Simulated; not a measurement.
Geometry relaxation of Al₂Cu (part 1 of 2)

Al₂Cu (6 atoms in the cell), computed with DFT PBEsol, scalar-relativistic, plane waves, PAW, no spin polarisation.

The structure derives from a Materials Project entry. It belongs to a series of runs on one base structure; here: all atoms moved at random, sigma 0.15 A a component; relaxed back.

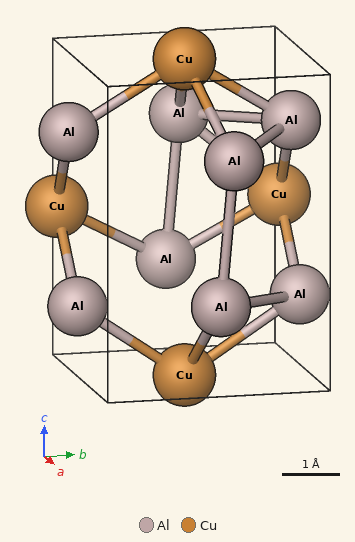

Fig. 1: The structure as given in the input (ball-and-stick view of the cell of the calculation, seen slightly off an axis). An atom can appear more than once, as a periodic image.

**Results in brief**

```json
{"quantity": "outcome", "value": "converged"}
{"quantity": "space group (tolerance 0.01 Å)", "value": "P1 (1) → Fm-3m (225)"}
{"quantity": "electrons treated", "value": "50"}
{"quantity": "free energy", "value": "−15276.8525 eV"}
{"quantity": "Fermi energy", "value": "9.409 eV"}
{"quantity": "gap on the k-point mesh", "value": "none (metallic)"}
{"quantity": "pressure", "value": "−0.03 GPa"}
{"quantity": "final volume", "value": "93.89 Å³"}
{"quantity": "largest force (length of the vector) at the end", "value": "0.001 eV/Å"}
{"quantity": "final cell", "value": "a = 4.049 Å, b = 4.049 Å, c = 5.727 Å, α = 90.00°, β = 90.00°, γ = 90.00°"}
{"quantity": "hardware", "value": "2 threads of Intel Xeon (Granite Rapids), 32 GiB of memory available, shared host"}
{"quantity": "wall time", "value": "64 s (CPU time 2.1 min)"}
{"quantity": "peak memory", "value": "0.74 GiB"}
```

**Remarks**

The program warns: the SCF threshold is looser than advised for the printed stress.

**Input file**
```yaml
crystal:
  lattice:
    - [-2.0246315446, 2.0246315446, 2.8630136682]
    - [2.0246315446, -2.0246315446, 2.8630136682]
    - [4.0492630891, 4.0492630891, 0.0]
  atoms:
    - { symbol: Al, position: [0.4961233026, -0.0116665052, 0.2289282226] }
    - { symbol: Al, position: [-0.0060787995, 0.5696231793, 0.7412680898] }
    - { symbol: Al, position: [-0.0551292635, 0.523043143, 0.2746355171] }
    - { symbol: Al, position: [0.5013373696, -0.0523960584, 0.7822364709] }
    - { symbol: Cu, position: [0.5014104278, 0.4684151702, -0.005724982] }
    - { symbol: Cu, position: [0.062336963, 0.0029810711, 0.4786566817] }
basis:
  ecutwfc: 420
kpoints:
  mp_grid: { grid: [8, 8, 6] }
hamiltonian:
  xc: pbesol
scf:
  occupations: { method: gaussian, width: 0.15 }
output:
  forces: true
  stress: true
  eigenvalues: true
relax:
  adjacent_minimum: "off"
  f_tol: 0.01
  max_steps: 80
```

Launched with:
```bash
dft run input.yaml --threads 2 --pin off --max-ram 5120MiB --backend cpu --events-out ev --progress --plain --runs-dir out
```

**Log**
```
Warning: output.stress: scf.convergence.dr2_threshold = 1e-7 eV (the SCF's general default) is looser than the 6e-10 eV advised for a printed stress (1e-10 eV for each atom of the cell: 6). What an SCF threshold leaves in a stress goes as its square root, and in the free energy as the threshold itself, and one threshold admits the most on a small cell: of the crystals measured, under no hybrid functional and no lock of the moments, on runs that ended without the residual-converged pass, on stresses that held no estimate of that error, the worst erred by over 100 MPa in a component at 1e-7 eV an atom and by under 5 at 1e-10. Every solve of this run answers to scf.convergence.dr2_threshold, and the tensor of one is reported: a single SCF on the reported geometry and on this run's grids (its basis.xc_grid and basis.ecutrho_ratio typed), with scf.convergence.dr2_threshold at 6e-10 eV or tighter, prints it and tightens no other solve. Else set scf.convergence.dr2_threshold to 6e-10 eV or tighter. The threshold is an SCF's pass mark: one that does not reach it within its budget of iterations ends unconverged, or closes short of it on a stop that the run arms, and scf.convergence.dr2_threshold's page says what that costs each kind of run
Engine: dft, x86_64-unknown-linux-gnu
Pseudopotentials: kind: paw
Pseudopotential: Al, paw, valence charge 3, recommended cutoff 420 eV (normal), Al.paw
Pseudopotential: Cu, paw, valence charge 19, recommended cutoff 420 eV (normal), Cu.paw
Functional definition: PBEsol
  exchange = pbesol_x
  correlation = pbesol_c
Crystal: 6 atoms, lattice volume = 93.887 Å³
Basis set: ecut = 420 eV, 1875 PW (Γ), exchange–correlation on 60×60×80 points (8 copies of the dense FFT grid, shifted against one another)
Bands: 31, of which v1, the nominal top of the filled ones, is band 25 counted from 1 (24 counted from 0)
Symmetry: 1 space group operations
Space group: P1 (ITA 1), of the structure as read, at distance tolerance 4.5e-5 Å
k-points: 196 of 384 (time reversal used)
Non-local potential: Al, projectors of the file, l = 0: 2, l = 1: 2, l = 2: 1
Non-local potential: Cu, projectors of the file, l = 0: 3, l = 1: 2, l = 2: 3, l = 3: 1
PAW form: soft (Blöchl's): semilocal exchange-correlation on the pseudo side does not see the compensation charge
PAW frozen core: Al, regenerated for the run's functional, and the local potential with it (the file was generated under x = pbe(κ = 0.804, μ = 0.2195149727645171), c = pbe(β = 0.06672455060314922))
PAW frozen core: Cu, regenerated for the run's functional, and the local potential with it (the file was generated under x = pbe(κ = 0.804, μ = 0.2195149727645171), c = pbe(β = 0.06672455060314922))
PAW one-centre angular grid: Al, 110 points (default); XC on 64 Gauss nodes
PAW one-centre angular grid: Cu, 590 points (default); XC on 64 Gauss nodes
Initial density: superposition of atomic densities (neutral atoms: chi_scale 0, normalization atom), corrected by the library's trained network
Initial wavefunctions: pseudopotential atomic-orbital guess
Functional: x = pbesol(κ = 0.804, μ = 0.12345679012345678), c = pbesol(β = 0.046)
SCF iter   1: F=—  HF=-15275.599519 eV  |F-HF|=—  |Δ(HF+E_count)|=         —  Δρ=9.37e-3  dr2=4.60e-2  ethr=1.77e-3  ⟨swp⟩=7.0  Hψ=28493  notcnv=0  defer=3
preconditioner: auto → Kerker (q_TF=auto, 2.456 Å⁻¹)  [metal: Δε(μ)=0.015 eV  Ē_g=7.184 eV  σ=0.150 eV  W_gap=0.06  n_scr=28 (ndim 8)  ℏωp=22.3 eV  f_vac=0.000  D(μ)=1.66/eV (n_scr^D=6)]
SCF iter   2: F=—  HF=-15275.591182 eV  |F-HF|=—  |Δ(HF+E_count)|=   8.34e-3  Δρ=1.41e-3  dr2=2.08e-3  ethr=9.21e-5  ⟨swp⟩=2.0  Hψ=10390  notcnv=0  defer=3
SCF iter   3: F=—  HF=-15275.590560 eV  |F-HF|=—  |Δ(HF+E_count)|=   6.22e-4  Δρ=1.16e-3  dr2=1.26e-3  ethr=4.16e-6  ⟨swp⟩=2.0  Hψ=8103  notcnv=0  defer=3
SCF iter   4: F=—  HF=-15275.590387 eV  |F-HF|=—  |Δ(HF+E_count)|=   1.72e-4  Δρ=3.15e-4  dr2=1.59e-4  ethr=2.51e-6  ⟨swp⟩=1.9  Hψ=8850  notcnv=0  defer=3
SCF iter   5: F=—  HF=-15275.590379 eV  |F-HF|=—  |Δ(HF+E_count)|=   8.36e-6  Δρ=2.15e-4  dr2=3.18e-5  ethr=3.18e-7  ⟨swp⟩=2.5  Hψ=8849  notcnv=0  defer=3
SCF iter   6: F=—  HF=-15275.590373 eV  |F-HF|=—  |Δ(HF+E_count)|=   5.85e-6  Δρ=7.85e-5  dr2=4.61e-6  ethr=6.35e-8  ⟨swp⟩=2.1  Hψ=8920  notcnv=0  defer=3
SCF iter   7: F=-15275.590373 eV  HF=-15275.590373 eV  |F-HF|=3.02e-7  |Δ(HF+E_count)|=   1.62e-7  Δρ=2.47e-5  dr2=8.71e-7  ethr=5.00e-9  ⟨swp⟩=8.3  Hψ=26628  notcnv=0
SCF 1 converged in 7 iterations: F = -15275.590373 eV  dr2 = 8.71e-7
  greatest PAW one-centre occupation: 1.000 electrons in one spin orbital (limit 2), on the Cu atom at site 5 (counted from 0), in its partial waves of l = 0
relax step   1: F+E_penalty+E_count = -15275.59037282 eV  Δ(F+E_penalty+E_count) = +0.000e0 eV  max|allowed force component| = 2.123e0 eV/Å  Δτ_max = 0.0000 Å  (7 SCF iters, dr2 threshold 2.50e-6 eV, accepted)
Initial density: handed on by an earlier stage of this run
Initial wavefunctions: those handed on with the density
iter 1 solved again at ethr=7.18e-4 eV; its pass at ethr=3.10e-3 eV (dr2=3.59e-1 eV) is discarded
SCF iter   1: F=—  HF=-15276.644194 eV  |F-HF|=—  |Δ(HF+E_count)|=         —  Δρ=2.28e-2  dr2=3.61e-1  ethr=7.18e-4  ⟨swp⟩=1.0  Hψ=26423  notcnv=0  defer=172
preconditioner: auto → Kerker (q_TF=auto, 2.456 Å⁻¹)  [metal: Δε(μ)=0.011 eV  Ē_g=7.225 eV  σ=0.150 eV  W_gap=0.04  n_scr=28 (ndim 8)  ℏωp=22.3 eV  f_vac=0.000  D(μ)=1.22/eV (n_scr^D=2)]
SCF iter   2: F=—  HF=-15276.543013 eV  |F-HF|=—  |Δ(HF+E_count)|=   1.01e-1  Δρ=1.09e-2  dr2=1.03e-1  ethr=7.18e-4  ⟨swp⟩=2.9  Hψ=10599  notcnv=0  defer=172
SCF iter   3: F=—  HF=-15276.508964 eV  |F-HF|=—  |Δ(HF+E_count)|=   3.40e-2  Δρ=7.00e-3  dr2=2.87e-2  ethr=2.06e-4  ⟨swp⟩=2.0  Hψ=10697  notcnv=0  defer=172
SCF iter   4: F=—  HF=-15276.501375 eV  |F-HF|=—  |Δ(HF+E_count)|=   7.59e-3  Δρ=1.04e-3  dr2=1.22e-3  ethr=5.75e-5  ⟨swp⟩=2.1  Hψ=9852  notcnv=0  defer=229
SCF iter   5: F=—  HF=-15276.501197 eV  |F-HF|=—  |Δ(HF+E_count)|=   1.79e-4  Δρ=1.64e-4  dr2=4.35e-5  ethr=2.44e-6  ⟨swp⟩=2.1  Hψ=8653  notcnv=0  defer=236
SCF iter   6: F=—  HF=-15276.501192 eV  |F-HF|=—  |Δ(HF+E_count)|=   4.42e-6  Δρ=1.30e-4  dr2=1.24e-5  ethr=8.70e-8  ⟨swp⟩=9.1  Hψ=26144  notcnv=0
SCF iter   7: F=—  HF=-15276.501191 eV  |F-HF|=—  |Δ(HF+E_count)|=   1.08e-6  Δρ=1.06e-4  dr2=6.69e-6  ethr=2.47e-8  ⟨swp⟩=5.5  Hψ=21690  notcnv=0
SCF iter   8: F=-15276.501188 eV  HF=-15276.501190 eV  |F-HF|=1.28e-6  |Δ(HF+E_count)|=   1.45e-6  Δρ=3.68e-5  dr2=9.05e-7  ethr=1.34e-8  ⟨swp⟩=4.0  Hψ=18605  notcnv=0
SCF 2 converged in 8 iterations: F = -15276.501188 eV  dr2 = 9.05e-7
relax step   2: F+E_penalty+E_count = -15276.50118844 eV  Δ(F+E_penalty+E_count) = -9.108e-1 eV  max|allowed force component| = 1.299e0 eV/Å  Δτ_max = 0.1646 Å  (8 SCF iters, dr2 threshold 1.00e-4 eV, accepted)
iter 1 solved again at ethr=5.73e-4 eV; its pass at ethr=3.10e-3 eV (dr2=2.87e-1 eV) is discarded
SCF iter   1: F=—  HF=-15276.966557 eV  |F-HF|=—  |Δ(HF+E_count)|=         —  Δρ=2.24e-2  dr2=2.88e-1  ethr=5.73e-4  ⟨swp⟩=1.0  Hψ=26487  notcnv=0  defer=154
preconditioner: auto → Kerker (q_TF=auto, 2.456 Å⁻¹)  [metal: Δε(μ)=0.131 eV  Ē_g=7.228 eV  σ=0.150 eV  W_gap=0.42  n_scr=28 (ndim 8)  ℏωp=22.3 eV  f_vac=0.000  D(μ)=1.05/eV (n_scr^D=2)]
SCF iter   2: F=—  HF=-15276.884663 eV  |F-HF|=—  |Δ(HF+E_count)|=   8.19e-2  Δρ=1.05e-2  dr2=7.77e-2  ethr=5.73e-4  ⟨swp⟩=2.5  Hψ=9743  notcnv=0  defer=154
preconditioner: auto → Resta (q_TF=auto, 2.456 Å⁻¹)  ε∞=10.5  [insulator: Δε(μ)=0.159 eV  Ē_g=7.265 eV  σ=0.150 eV  W_gap=0.50  n_scr=28 (ndim 8)  ℏωp=22.3 eV  f_vac=0.000  D(μ)=1.06/eV (n_scr^D=2)  ε∞_Penn≈10.5]
SCF iter   3: F=—  HF=-15276.858211 eV  |F-HF|=—  |Δ(HF+E_count)|=   2.65e-2  Δρ=6.36e-3  dr2=2.31e-2  ethr=1.55e-4  ⟨swp⟩=2.0  Hψ=10738  notcnv=0  defer=159
SCF iter   4: F=—  HF=-15276.852295 eV  |F-HF|=—  |Δ(HF+E_count)|=   5.92e-3  Δρ=9.47e-4  dr2=8.34e-4  ethr=4.62e-5  ⟨swp⟩=2.0  Hψ=9919  notcnv=0  defer=208
SCF iter   5: F=—  HF=-15276.852166 eV  |F-HF|=—  |Δ(HF+E_count)|=   1.29e-4  Δρ=1.39e-4  dr2=1.60e-5  ethr=1.67e-6  ⟨swp⟩=2.3  Hψ=9563  notcnv=0  defer=236
SCF iter   6: F=—  HF=-15276.852166 eV  |F-HF|=—  |Δ(HF+E_count)|=   1.92e-7  Δρ=1.06e-4  dr2=6.39e-6  ethr=3.20e-8  ⟨swp⟩=9.2  Hψ=24977  notcnv=0
SCF iter   7: F=-15276.852164 eV  HF=-15276.852165 eV  |F-HF|=1.52e-6  |Δ(HF+E_count)|=   1.08e-6  Δρ=4.56e-5  dr2=1.36e-6  ethr=1.28e-8  ⟨swp⟩=4.0  Hψ=20107  notcnv=0
SCF 3 converged in 7 iterations: F = -15276.852164 eV  dr2 = 1.36e-6
relax step   3: F+E_penalty+E_count = -15276.85216366 eV  Δ(F+E_penalty+E_count) = -3.510e-1 eV  max|allowed force component| = 3.626e-2 eV/Å  Δτ_max = 0.1466 Å  (7 SCF iters, dr2 threshold 1.00e-4 eV, accepted)
iter 1 solved again at ethr=2.74e-9 eV; its pass at ethr=3.10e-3 eV (dr2=1.37e-6 eV) is discarded
SCF iter   1: F=—  HF=-15276.852093 eV  |F-HF|=—  |Δ(HF+E_count)|=         —  Δρ=4.57e-5  dr2=1.37e-6  ethr=2.74e-9  ⟨swp⟩=1.0  Hψ=16856  notcnv=0
preconditioner: auto → Resta (q_TF=auto, 2.456 Å⁻¹)  ε∞=10.4  [insulator: Δε(μ)=0.184 eV  Ē_g=7.277 eV  σ=0.150 eV  W_gap=0.56  n_scr=28 (ndim 8)  ℏωp=22.3 eV  f_vac=0.000  D(μ)=1.06/eV (n_scr^D=2)  ε∞_Penn≈10.4]
SCF iter   2: F=—  HF=-15276.852165 eV  |F-HF|=—  |Δ(HF+E_count)|=   7.21e-5  Δρ=1.64e-5  dr2=2.25e-7  ethr=2.74e-9  ⟨swp⟩=2.0  Hψ=8865  notcnv=0
iter 3 did not close the SCF: its close was put off for the readings that it lacked (scf_convergence_deferred on its scf_iter line)
SCF iter   3: F=-15276.852165 eV  HF=-15276.852165 eV  |F-HF|=1.61e-8  |Δ(HF+E_count)|=   2.31e-8  Δρ=8.30e-6  dr2=8.21e-8  ethr=4.50e-10  ⟨swp⟩=2.0  Hψ=7591  notcnv=0
iter 4 did not close the SCF: its close was put off for the readings that it lacked (scf_convergence_deferred on its scf_iter line)
SCF iter   4: F=-15276.852165 eV  HF=-15276.852165 eV  |F-HF|=1.27e-9  |Δ(HF+E_count)|=   1.71e-9  Δρ=3.27e-6  dr2=1.38e-8  ethr=1.64e-10  ⟨swp⟩=1.0  Hψ=5838  notcnv=0
iter 5 did not close the SCF: its close was put off for the readings that it lacked (scf_convergence_deferred on its scf_iter line)
SCF iter   5: F=-15276.852165 eV  HF=-15276.852165 eV  |F-HF|=7.31e-10  |Δ(HF+E_count)|=  3.47e-10  Δρ=1.44e-6  dr2=1.58e-9  ethr=2.76e-11  ⟨swp⟩=2.3  Hψ=8575  notcnv=0
SCF iter   6: F=-15276.852165 eV  HF=-15276.852165 eV  |F-HF|=2.36e-10  |Δ(HF+E_count)|=  3.27e-11  Δρ=4.23e-7  dr2=1.09e-10  ethr=3.16e-12  ⟨swp⟩=2.1  Hψ=17213  notcnv=0
SCF 4 converged in 6 iterations: F = -15276.852165 eV  dr2 = 1.09e-10
relax step   4: F+E_penalty+E_count = -15276.85216492 eV  Δ(F+E_penalty+E_count) = -1.262e-6 eV  max|allowed force component| = 3.619e-2 eV/Å  Δτ_max = 0.0000 Å  (6 SCF iters, accepted)
SCF iter   1: F=—  HF=-15276.852498 eV  |F-HF|=—  |Δ(HF+E_count)|=         —  Δρ=5.62e-4  dr2=2.04e-4  ethr=6.38e-6  ⟨swp⟩=2.0  Hψ=13407  notcnv=0  defer=209
preconditioner: auto → Resta (q_TF=auto, 2.456 Å⁻¹)  ε∞=10.4  [insulator: Δε(μ)=0.192 eV  Ē_g=7.277 eV  σ=0.150 eV  W_gap=0.59  n_scr=28 (ndim 8)  ℏωp=22.3 eV  f_vac=0.000  D(μ)=1.06/eV (n_scr^D=2)  ε∞_Penn≈10.4]
SCF iter   2: F=—  HF=-15276.852433 eV  |F-HF|=—  |Δ(HF+E_count)|=   6.56e-5  Δρ=3.01e-4  dr2=6.21e-5  ethr=4.09e-7  ⟨swp⟩=1.0  Hψ=7644  notcnv=0  defer=208
SCF iter   3: F=—  HF=-15276.852482 eV  |F-HF|=—  |Δ(HF+E_count)|=   4.92e-5  Δρ=2.63e-5  dr2=7.44e-7  ethr=1.24e-7  ⟨swp⟩=2.0  Hψ=9958  notcnv=0  defer=208
SCF iter   4: F=—  HF=-15276.852482 eV  |F-HF|=—  |Δ(HF+E_count)|=   6.59e-8  Δρ=2.23e-5  dr2=2.81e-7  ethr=1.49e-9  ⟨swp⟩=2.0  Hψ=9141  notcnv=0  defer=208
iter 5 did not close the SCF: its close was put off for the readings that it lacked (scf_convergence_deferred on its scf_iter line)
SCF iter   5: F=-15276.852482 eV  HF=-15276.852482 eV  |F-HF|=7.14e-9  |Δ(HF+E_count)|=   6.95e-8  Δρ=4.01e-6  dr2=1.03e-8  ethr=5.61e-10  ⟨swp⟩=2.0  Hψ=8406  notcnv=0  defer=208
SCF iter   6: F=-15276.852482 eV  HF=-15276.852482 eV  |F-HF|=6.55e-11  |Δ(HF+E_count)|=  6.91e-10  Δρ=7.29e-7  dr2=4.94e-10  ethr=2.07e-11  ⟨swp⟩=6.6  Hψ=21974  notcnv=0
SCF 5 converged in 6 iterations: F = -15276.852482 eV  dr2 = 4.94e-10
relax step   5: F+E_penalty+E_count = -15276.85248186 eV  Δ(F+E_penalty+E_count) = -3.169e-4 eV  max|allowed force component| = 7.318e-4 eV/Å  Δτ_max = 0.0062 Å  (6 SCF iters, accepted)
```
